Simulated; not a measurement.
# HfS2 (layers cut from the bulk crystal): band gap by G0W0 on PBE

Wanted: the gap of HfS2 (layers cut from the bulk crystal) with a many-body correction, and the time that it takes.

Calculated with an electronic-structure code; PBE, then G0W0 on it, plane waves, PAW.

### 1. The structure

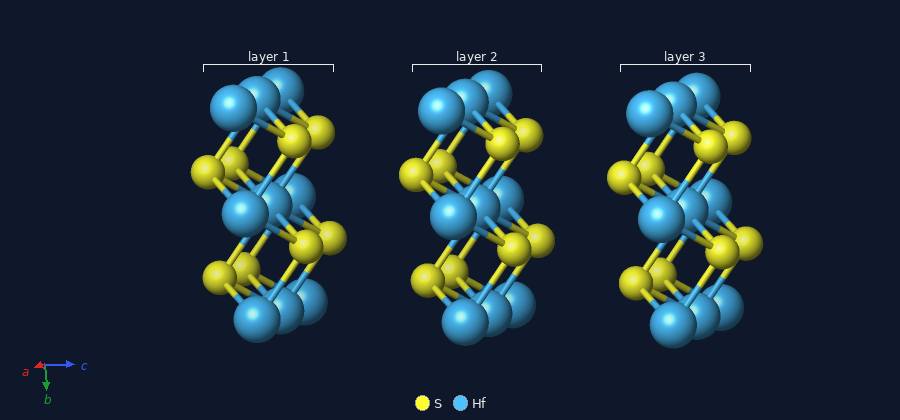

The cell as given, from the side, with the c axis across the page (sulfur yellow, hafnium blue). 2×2×1 cells are drawn. Some periodic images of atoms are drawn too.

The cell holds 9 atoms: 6 S and 3 Hf. Its edges and angles: a = 3.640 Å, b = 3.640 Å, c = 57.100 Å, α = 90.0°, β = 90.0°, γ = 120.0°. It derives from HfS2. Regions: layer 1, 3 atoms (2 S and 1 Hf); layer 2, 3 atoms (2 S and 1 Hf); layer 3, 3 atoms (2 S and 1 Hf). Vacuum lies along c.

The start is a generated structure, not a measured one. At the settings of the band run the largest force is still 0.09 eV/Å. Spin-orbit coupling is left out unless a step names it. The Coulomb interaction is cut off across the vacuum.

### 2. Relaxation

The structure is relaxed first.

This step: DFT, PBE-D3(BJ), plane waves, PAW; PAW set soft_1.

input.yaml reads:

```yaml
crystal:
  lattice:
    - [3.63966418, 0.0, 0.0]
    - [-1.81983209, 3.1520416411, 0.0]
    - [0.0, 0.0, 57.1]
  atoms:
    - { symbol: S, position: [0.33333333, 0.66666666, 0.368914785] }
    - { symbol: Hf, position: [0.0, 0.0, 0.3939481202] }
    - { symbol: S, position: [0.66666667, 0.33333334, 0.4189814475] }
    - { symbol: S, position: [0.33333333, 0.66666666, 0.4749666727] }
    - { symbol: Hf, position: [0.0, 0.0, 0.5] }
    - { symbol: S, position: [0.66666667, 0.33333334, 0.5250333273] }
    - { symbol: S, position: [0.33333333, 0.66666666, 0.5810185525] }
    - { symbol: Hf, position: [0.0, 0.0, 0.6060518798] }
    - { symbol: S, position: [0.66666667, 0.33333334, 0.631085215] }
  periodic: [true, true, false]
kpoints:
  mp_grid: { grid: [6, 6, 1] }
hamiltonian:
  xc: pbe
  dispersion: d3bj
  pseudopotentials: { kind: paw, paw: { folder: soft_1 } }
scf:
  occupations: { method: fermi_dirac, width: 0.02 }
relax:
  f_tol: 0.01
  max_steps: 100
  cell: {}
```

Launch:

```sh
$ dft run input.yaml --threads 4 --pin off --max-ram 17510MiB --backend cpu --events-out ev --progress --plain --runs-dir out
```

Numbers of over 12 decimals in the logs are rounded to 6 here.

The program printed:

```text
Engine: dft, aarch64-unknown-linux-gnu
Pseudopotentials: kind: paw
Pseudopotential: S, paw, valence charge 6, recommended cutoff 420 eV (normal), soft_1/S.paw
Pseudopotential: Hf, paw, valence charge 26, recommended cutoff 420 eV (normal), soft_1/Hf.paw
Functional definition: PBE
  parameter kappa = 0.804
  parameter beta = 0.066725
  exchange = pbe_x(kappa = kappa, mu = beta*pi^2/3)
  correlation = pbe_c(beta = beta)
Crystal: 9 atoms, lattice volume = 655.073 Å³
Basis set: ecut = 420 eV, 12635 PW (Γ), exchange–correlation on 50×50×768 points (8 copies of the dense FFT grid, shifted against one another)
Bands: 69, of which v1, the nominal top of the filled ones, is band 57 counted from 1 (56 counted from 0)
Symmetry: 12 space group operations
Space group: P-3m1 (ITA 164), of the structure as read, at distance tolerance 8.7e-5 Å
k-points: 7 of 36
Non-local potential: S, projectors of the file, l = 0: 2, l = 1: 2, l = 2: 1
Non-local potential: Hf, projectors of the file, l = 0: 3, l = 1: 2, l = 2: 2, l = 3: 3
PAW form: soft (Blöchl's): semilocal exchange-correlation on the pseudo side does not see the compensation charge
PAW one-centre angular grid: S, 110 points (default); XC on 64 Gauss nodes
PAW one-centre angular grid: Hf, 590 points (default); XC on 64 Gauss nodes
Initial density: superposition of atomic densities (neutral atoms: chi_scale 0, normalization atom)
Initial wavefunctions: pseudopotential atomic-orbital guess
Functional: x = pbe(κ = 0.804, μ = 0.219515), c = pbe(β = 0.066725)
SCF iter   1: F=—  HF=-52598.326602 eV  |F-HF|=—  |Δ(HF+E_count)|=         —  Δρ=2.96e-2  dr2=9.20e0  ethr=3.10e-3  ⟨swp⟩=14.4  Hψ=3195  notcnv=0  defer=1
preconditioner: auto → Resta (q_TF=auto, 2.039 Å⁻¹)  ε∞=2.4  [insulator: Δε(μ)=2.227 eV  Ē_g=11.550 eV  σ=0.020 eV  W_gap=1.00  n_scr=78 (ndim 8)  ℏωp=13.8 eV  f_vac=0.677  D(μ)=0.00/eV (n_scr^D=0)  ε∞_Penn≈2.4  vacuum switching on, ρ_ref=9.7e-3 e/Å³]
SCF iter   2: F=—  HF=-52595.786737 eV  |F-HF|=—  |Δ(HF+E_count)|=    2.54e0  Δρ=1.14e-2  dr2=9.25e-1  ethr=3.10e-3  ⟨swp⟩=4.6  Hψ=1256  notcnv=0  defer=24
SCF iter   3: F=—  HF=-52595.632190 eV  |F-HF|=—  |Δ(HF+E_count)|=   1.55e-1  Δρ=5.74e-3  dr2=1.79e-1  ethr=8.11e-4  ⟨swp⟩=3.7  Hψ=1123  notcnv=0  defer=24
SCF iter   4: F=—  HF=-52595.629232 eV  |F-HF|=—  |Δ(HF+E_count)|=   2.96e-3  Δρ=2.36e-3  dr2=2.12e-2  ethr=1.57e-4  ⟨swp⟩=3.9  Hψ=1121  notcnv=0  defer=24
SCF iter   5: F=—  HF=-52595.634354 eV  |F-HF|=—  |Δ(HF+E_count)|=   5.12e-3  Δρ=4.28e-4  dr2=2.23e-3  ethr=1.86e-5  ⟨swp⟩=2.9  Hψ=1073  notcnv=0  defer=24
SCF iter   6: F=—  HF=-52595.634340 eV  |F-HF|=—  |Δ(HF+E_count)|=   1.41e-5  Δρ=2.09e-4  dr2=1.46e-3  ethr=1.96e-6  ⟨swp⟩=3.0  Hψ=1115  notcnv=0  defer=24
SCF iter   7: F=—  HF=-52595.634216 eV  |F-HF|=—  |Δ(HF+E_count)|=   1.24e-4  Δρ=1.08e-4  dr2=7.67e-5  ethr=1.28e-6  ⟨swp⟩=2.9  Hψ=717  notcnv=0  defer=24
SCF iter   8: F=—  HF=-52595.634517 eV  |F-HF|=—  |Δ(HF+E_count)|=   3.00e-4  Δρ=3.50e-5  dr2=6.40e-6  ethr=6.73e-8  ⟨swp⟩=3.0  Hψ=1079  notcnv=0  defer=24
SCF iter   9: F=—  HF=-52595.634522 eV  |F-HF|=—  |Δ(HF+E_count)|=   5.33e-6  Δρ=1.18e-5  dr2=7.47e-7  ethr=5.62e-9  ⟨swp⟩=3.0  Hψ=1044  notcnv=0  defer=24
SCF iter  10: F=—  HF=-52595.634523 eV  |F-HF|=—  |Δ(HF+E_count)|=   1.07e-6  Δρ=3.68e-6  dr2=1.03e-7  ethr=8.77e-11  ⟨swp⟩=8.0  Hψ=2675  notcnv=0
SCF iter  11: F=-52595.634523 eV  HF=-52595.634523 eV  |F-HF|=5.93e-8  |Δ(HF+E_count)|=   6.59e-9  Δρ=1.76e-6  dr2=3.12e-8  ethr=8.77e-11  ⟨swp⟩=6.0  Hψ=2187  notcnv=0
SCF 1 converged in 11 iterations: F = -52595.634523 eV  dr2 = 3.12e-8
  greatest PAW one-centre occupation: 0.999 electrons in one spin orbital (limit 2), on the Hf atom at site 7 (counted from 0), in its partial waves of l = 0
relax step   1: F+E_penalty+E_count = -52595.63452303 eV  Δ(F+E_penalty+E_count) = +0.000e0 eV  max|allowed force component| = 2.326e-1 eV/Å  Δτ_max = 0.0000 Å  P = -0.790 N/m  Ω = 655.073 Å³  fix = [c, alpha, beta]  reactions: c -0.000 N/m  (11 SCF iters, dr2 threshold 1.00e-7 eV, accepted)
[...]
relax step   2: F+E_penalty+E_count = -52595.64004894 eV  Δ(F+E_penalty+E_count) = -5.526e-3 eV  max|allowed force component| = 3.846e-1 eV/Å  Δτ_max = 0.1912 Å  P = -0.363 N/m  Ω = 637.019 Å³  energy of the carried Pulay correction = +1.182e-3 eV  fix = [c, alpha, beta]  reactions: c -0.000 N/m  (8 SCF iters, dr2 threshold 9.00e-7 eV, accepted)
[...]
relax step   3: F+E_penalty+E_count = -52595.68891836 eV  Δ(F+E_penalty+E_count) = -4.887e-2 eV  max|allowed force component| = 4.820e-2 eV/Å  Δτ_max = 0.1773 Å  P = -0.324 N/m  Ω = 646.492 Å³  energy of the carried Pulay correction = +5.577e-4 eV  fix = [c, alpha, beta]  reactions: c -0.000 N/m  (8 SCF iters, dr2 threshold 9.00e-7 eV, accepted)
[...]
relax step   4: F+E_penalty+E_count = -52595.68935592 eV  Δ(F+E_penalty+E_count) = -4.376e-4 eV  max|allowed force component| = 6.769e-3 eV/Å  Δτ_max = 0.0219 Å  P = -0.042 N/m  Ω = 646.114 Å³  energy of the carried Pulay correction = +5.824e-4 eV  fix = [c, alpha, beta]  reactions: c -0.000 N/m  (7 SCF iters, dr2 threshold 1.45e-7 eV, accepted)
[...]
relax step   5: F+E_penalty+E_count = -52595.68882082 eV  Δ(F+E_penalty+E_count) = +5.351e-4 eV  max|allowed force component| = 6.707e-3 eV/Å  Δτ_max = 0.0000 Å  P = -0.047 N/m  Ω = 646.114 Å³  fix = [c, alpha, beta]  reactions: c -0.000 N/m  stress off target by 4.70e-2 N/m on what of the cell is left free  SCF on the basis re-selected at this cell (its energy is not comparable with the rows above)  (8 SCF iters)
basis re-selected at this cell: Δ(F+E_penalty+E_count) = +5.351e-4 eV, ΔP = -0.005 N/m vs the last step (what re-selecting the basis moved, of the pressure what is left beyond the Pulay correction that the steps carried, after the strain that the cell walked since its last selection, with what the two solves' SCF thresholds leave and, on support functions, any second-order correction that the steps lacked; it is no m [...]
SCF converged after 8 iterations
Free energy (F): -52595.688821 eV
Harris-Foulkes:  -52595.688821 eV  (|F-HF|=5.38e-10)
Internal energy: -52595.688821 eV  (E = F + TS)
E sigma→0 (E₀):  -52595.688821 eV
Fermi energy:    -5.764035 eV
--- Per-component energies (eV) ---
  E_band       = -2371.298834
  E_kinetic    = 1849.888955
  E_local      = -935178.837303  (includes V_loc(G=0)·N_el)
  E_nonlocal   = 390.279708
  E_hartree    = 466031.808027
  E_xc         = -1332.263151
  E_vxc        = -1259.446209  (∫ρ·V_xc dr)
  E_paw        = -26744.581888  (= ΣΔE_a)
  E_vpaw       = -236.799141  (= ΣTr[D̂ρ^β])
  E_aug_tail   = 0.000244  (compensation charges beyond the density's cutoff)
  E_ewald      = 442390.718939
  E_disp       = -2.702352  (pairwise vdW)
  E_smearing   = -0.000000  (= −TS)
  E_closure    = -0.000000  (closes the sum)
  Σ components = -52595.688821   (vs F -52595.688821, Δ=0.00e0)
--- Forces (eV/Å), atoms counted from 1 ---
  atom   1  S      0.00000000     0.00000000    -0.00066958
  atom   2  Hf     0.00000000    -0.00000000     0.00361738
  atom   3  S      0.00000000    -0.00000000    -0.00548949
  atom   4  S      0.00000000     0.00000000     0.00670661
  atom   5  Hf     0.00000000     0.00000000     0.00000000
  atom   6  S      0.00000000    -0.00000000    -0.00670661
  atom   7  S      0.00000000     0.00000000     0.00548949
  atom   8  Hf     0.00000000     0.00000000    -0.00361738
  atom   9  S      0.00000000    -0.00000000     0.00066958
  max |Σ_I F_I| component: 5.42e-19 eV/Å
--- 2D stress c σ (N/m, compression-positive) ---
       -0.046993      -0.000000       0.000000
        0.000000      -0.046993      -0.000000
        0.000000      -0.000000      -0.000000
  P = ½ c Tr σ = -0.0470 N/m
--- Relaxed structure (4 steps of the walk, 4 accepted, 1 SCFs on fresh bases) ---
  F+E_penalty+E_count = -52595.68882082 eV   max|allowed force component| = 6.707e-3 eV/Å   (the final SCF, on the basis selected at the relaxed cell)
  cell:  # Å, volume = 646.1141 Å³
    - [3.614692, 0.0, 0]
    - [-1.807346, 3.130415, 0]
    - [0, 0, 57.1]
  atoms:
    - { symbol: S, position: [0.333333, 0.666667, 0.373449] }
    - { symbol: Hf, position: [1.6741708534199805e-18, 3.3483417068399617e-18, 0.398943] }
    - { symbol: S, position: [0.666667, 0.333333, 0.424391] }
    - { symbol: S, position: [0.333333, 0.666667, 0.474564] }
    - { symbol: Hf, position: [0, 0, 0.5] }
    - { symbol: S, position: [0.666667, 0.333333, 0.525436] }
    - { symbol: S, position: [0.333333, 0.666667, 0.575609] }
    - { symbol: Hf, position: [-1.6741708534199807e-18, -3.3483417068399613e-18, 0.601057] }
    - { symbol: S, position: [0.666667, 0.333333, 0.626551] }
```

Wall time 22 s (4 threads of Arm Neoverse V2, shared host); peak memory 1.3 GiB; 86 s of CPU time.

The steps of the relaxation:

| step | energy less that of the first step (eV) | largest force component (eV/Å) | volume (Å³) |
| --- | --- | --- | --- |
| 1 | 0.0000 | 0.2326 | 655.07 |
| 2 | -0.0055 | 0.3846 | 637.02 |
| 3 | -0.0544 | 0.0482 | 646.49 |
| 4 | -0.0548 | 0.0068 | 646.11 |
| 5* | -0.0543 | 0.0067 | 646.11 |

Relaxation steps marked * repeat the geometry before them on a plane-wave basis chosen anew for their cell, so energy and pressure can jump there.

Forces are held to the 12 operations that the run works with; a distortion that breaks them can't arise in this run.

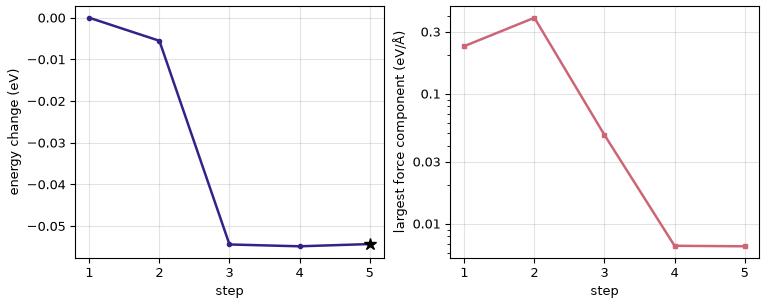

Energy and largest force along the relaxation. Stars mark steps on a basis chosen anew.

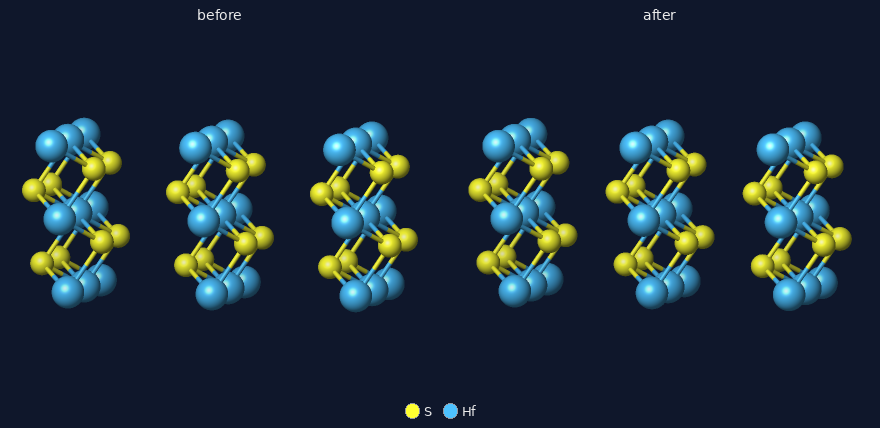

Before and after, at one scale.

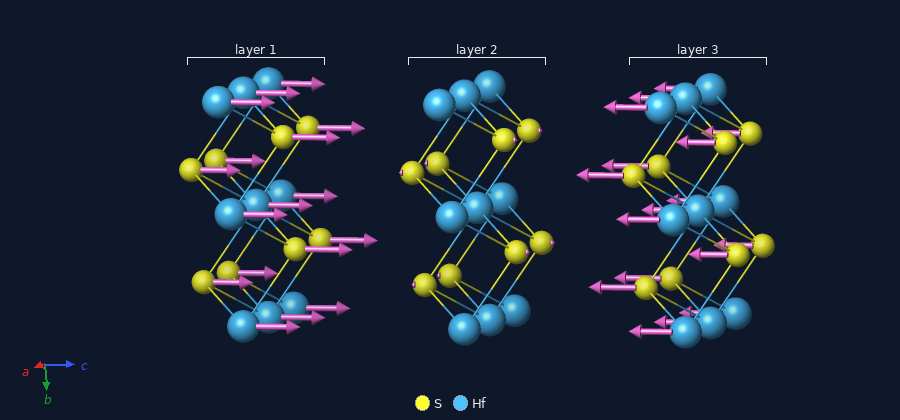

Displacements in the relaxation, exaggerated, measured against the changing cell; the longest in the cell stands for 0.31 Å. 2×2×1 cells are drawn. Some periodic images of atoms are drawn too.

| cell as run | before | after | change |
| --- | --- | --- | --- |
| a (Å) | 3.640 | 3.615 | -0.7 % |
| b (Å) | 3.640 | 3.615 | -0.7 % |

The atoms that moved most (Å, along periodic axes as changes of fractional coordinates times the final cell, across vacuum about the mean position):

| atom | dx | dy | dz | length |
| --- | --- | --- | --- | --- |
| S7 | 0.000 | 0.000 | -0.309 | 0.309 |
| S3 | 0.000 | 0.000 | 0.309 | 0.309 |
| Hf2 | 0.000 | 0.000 | 0.285 | 0.285 |
| Hf8 | 0.000 | 0.000 | -0.285 | 0.285 |
| S1 | 0.000 | 0.000 | 0.259 | 0.259 |
| S9 | 0.000 | 0.000 | -0.259 | 0.259 |
| S4 | 0.000 | 0.000 | -0.023 | 0.023 |
| S6 | 0.000 | 0.000 | 0.023 | 0.023 |

### 3. Bands along the symmetry lines

Levels along a band path and on the mesh show where this functional puts the band edges.

This step: DFT, PBE, plane waves, PAW; PAW set soft_1.

The cell differs from the one that the last finished run ended in (c 57.100 → 52.100 Å).

input.yaml reads:

```yaml
crystal:
  lattice:
    - [3.6146916318, 0.0, 0.0]
    - [-1.8073458159, 3.13041478, 0.0]
    - [0.0, 0.0, 52.1]
  atoms:
    - { symbol: S, position: [0.3333333333, 0.6666666667, 0.3613038786] }
    - { symbol: Hf, position: [0.0, 0.0, 0.3892442734] }
    - { symbol: S, position: [0.6666666667, 0.3333333333, 0.4171351214] }
    - { symbol: S, position: [0.3333333333, 0.6666666667, 0.4721230365] }
    - { symbol: Hf, position: [0.0, 0.0, 0.5] }
    - { symbol: S, position: [0.6666666667, 0.3333333333, 0.5278769635] }
    - { symbol: S, position: [0.3333333333, 0.6666666667, 0.5828648786] }
    - { symbol: Hf, position: [0.0, 0.0, 0.6107557266] }
    - { symbol: S, position: [0.6666666667, 0.3333333333, 0.6386961214] }
  periodic: [true, true, false]
kpoints:
  mp_grid: { grid: [6, 6, 1] }
  band_path:
    path:
      - [0, 0, 0]
      - [0.5, 0, 0]
      - [0.3333333333333, 0.3333333333333, 0]
      - [0, 0, 0]
    npoints: 10
hamiltonian:
  xc: pbe
  pseudopotentials: { kind: paw, paw: { folder: soft_1 } }
scf:
  occupations: { method: fermi_dirac, width: 0.02 }
  n_extra_bands: 7
output:
  eigenvalues: true
  forces: true
  stress: true
  write_density: true
  write_potential: true
  elf: true
  volumetric_format: npy
```

The program printed:

```text
[...]
Crystal: 9 atoms, lattice volume = 589.537 Å³
Basis set: ecut = 420 eV, 11407 PW (Γ), exchange–correlation on 50×50×720 points (8 copies of the dense FFT grid, shifted against one another)
Bands: 64, of which v1, the nominal top of the filled ones, is band 57 counted from 1 (56 counted from 0)
Symmetry: 12 space group operations
[...]
k-points: 7 of 36
[...]
SCF iter   1: F=—  HF=-52595.594136 eV  |F-HF|=—  |Δ(HF+E_count)|=         —  Δρ=3.08e-2  dr2=8.93e0  ethr=3.10e-3  ⟨swp⟩=13.9  Hψ=2912  notcnv=0
[...]
SCF iter  11: F=-52592.986472 eV  HF=-52592.986472 eV  |F-HF|=3.49e-10  |Δ(HF+E_count)|=   6.57e-9  Δρ=2.00e-6  dr2=3.31e-8  ethr=8.77e-11  ⟨swp⟩=29.1  Hψ=5949  notcnv=0
SCF 1 converged in 11 iterations: F = -52592.986472 eV  dr2 = 3.31e-8
  Residual-converged pass: ⟨swp⟩=1.0  Hψ=476  notcnv=0  max |occ|·‖R‖ = 7.0e-9 eV (tolerance 1.0e-8 eV)  dr2=3.31e-8  dr2_onsite=1.90e-8  max |Δocc| = 8.1e-22
[...]
NSCF: frozen V_eff on 31 k-points
SCF converged after 11 iterations
Free energy (F): -52592.986472 eV
[...]
Internal energy: -52592.986472 eV  (E = F + TS)
E sigma→0 (E₀):  -52592.986472 eV
Fermi energy:    -5.764107 eV
[...]
--- Forces (eV/Å), atoms counted from 1 ---
  atom   1  S     -0.00000000     0.00000000    -0.08819859
  atom   2  Hf     0.00000000    -0.00000000    -0.07510340
  atom   3  S      0.00000000    -0.00000000    -0.03573045
  atom   4  S      0.00000000     0.00000000     0.02064345
  atom   5  Hf     0.00000000     0.00000000     0.00000000
  atom   6  S     -0.00000000    -0.00000000    -0.02064345
  atom   7  S     -0.00000000     0.00000000     0.03573045
  atom   8  Hf     0.00000000     0.00000000     0.07510340
  atom   9  S      0.00000000    -0.00000000     0.08819859
  max |Σ_I F_I| component: 1.39e-17 eV/Å
--- 2D stress c σ (N/m, compression-positive) ---
        4.064345       0.000000       0.000000
        0.000000       4.064345       0.000000
        0.000000       0.000000       0.000000
  P = ½ c Tr σ = 4.0643 N/m
--- Band table (eV; the first three rows and the last of 7) ---
  k-point 0: bands = [... 53 lower, -6.3602, -6.3602, -6.3122, -6.3122, -4.3223, -4.3223, -4.2940, -4.2940, ... 3 higher]
  k-point 1: bands = [... 53 lower, -6.9481, -6.8783, -6.8000, -6.4286, -4.4611, -4.4343, -4.4246, -3.5346, ... 3 higher]
  k-point 2: bands = [... 53 lower, -7.4012, -7.3172, -7.2807, -6.9501, -5.0065, -4.9528, -4.9114, -2.6390, ... 3 higher]
  k-point 6: bands = [... 53 lower, -8.1801, -8.1167, -8.1167, -7.9646, -3.6193, -3.5291, -3.4625, -2.9006, ... 3 higher]
```

Run time: 13 s. Hardware: 4 threads; peak memory 1.4 GiB.

This step gave:

```
filled bands                    : 57
gap                             : 1.103 eV
valence top at                  : Γ
conduction bottom at            : M
least direct gap                : 1.913 eV
cell height                     : 52.10 Å
thickness between outer atoms   : 14.45 Å
ionisation potential (top face) : 6.312 eV
electron affinity (top face)    : 5.209 eV
```

Over mesh and path the gap is 1.103 eV, from k = Γ to k = (0.500, 0.000, 0.000). The least direct gap found is 1.913 eV, at k = (0.300, 0.000, 0.000).

The electronic bands at the labelled points (eV, zero at the top of the highest nominally filled band):

| point | band 54 | band 55 | band 56 | band 57 | band 58 | band 59 | band 60 | band 61 |
| --- | --- | --- | --- | --- | --- | --- | --- | --- |
| Γ | -0.05 | -0.05 | 0.00 | 0.00 | 1.99 | 1.99 | 2.02 | 2.02 |
| M | -1.23 | -1.10 | -1.00 | -0.93 | 1.10 | 1.17 | 1.21 | 4.12 |
| K | -1.87 | -1.80 | -1.80 | -1.65 | 2.69 | 2.78 | 2.85 | 3.41 |
| Γ | -0.05 | -0.05 | 0.00 | 0.00 | 1.99 | 1.99 | 2.02 | 2.02 |

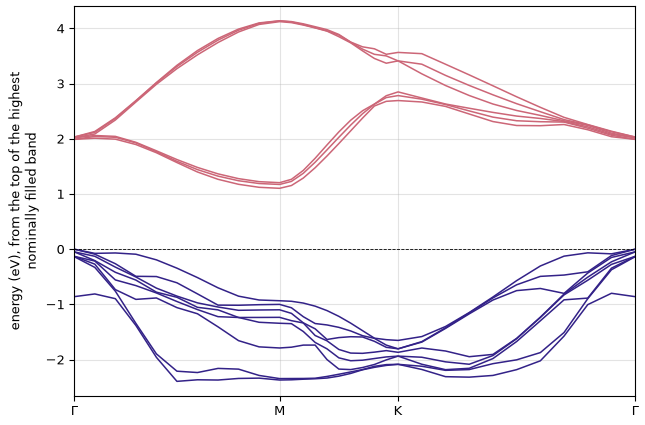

Electronic bands along the path; lines of filled and empty bands in two colours.

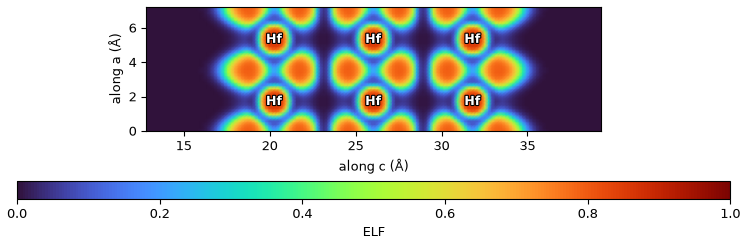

ELF in the ca plane at fractional y = 0.000, with atoms of Hf within 0.2 Å of it. It is the smooth field of the valence electrons, not physical close to the nuclei. The map starts off the cell's origin, so that atoms lie inside it. The far vacuum is left out of the map.

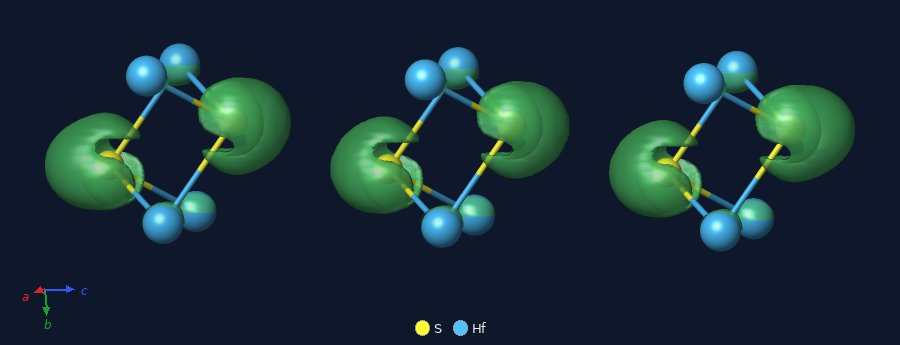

Surface of ELF = 0.84.

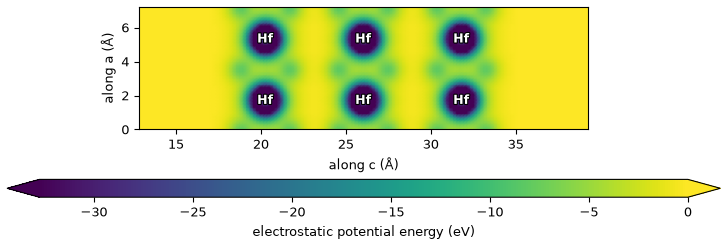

Electrostatic potential energy in the ca plane at fractional y = 0.000, with atoms of Hf within 0.2 Å of it. With pseudopotentials it is smooth inside the atoms' cores, unlike the true potential. The map starts off the cell's origin, so that atoms lie inside it. The far vacuum is left out of the map.

(Continued in part 2 of 2.)

[Paths, hosts, dates, memory and timing lines, banners, echoed tables and standing remarks are left out of the program output.]

[Logs are printed without paths, hosts, clocks, repeated set-up lines and the standing remarks that a program may print on its own settings, such as how far it seeks lower states.]

[Runs of the session that timed out or met a known fault of the program may be left out.]

[Cells called generated may have been cut or substituted from an entry of the Crystallography Open Database or the Materials Project.]

[Hosts, paths, dates, database ids (printed as entryN), source tags and the programs' standing remarks are cut or masked in the printed files.]
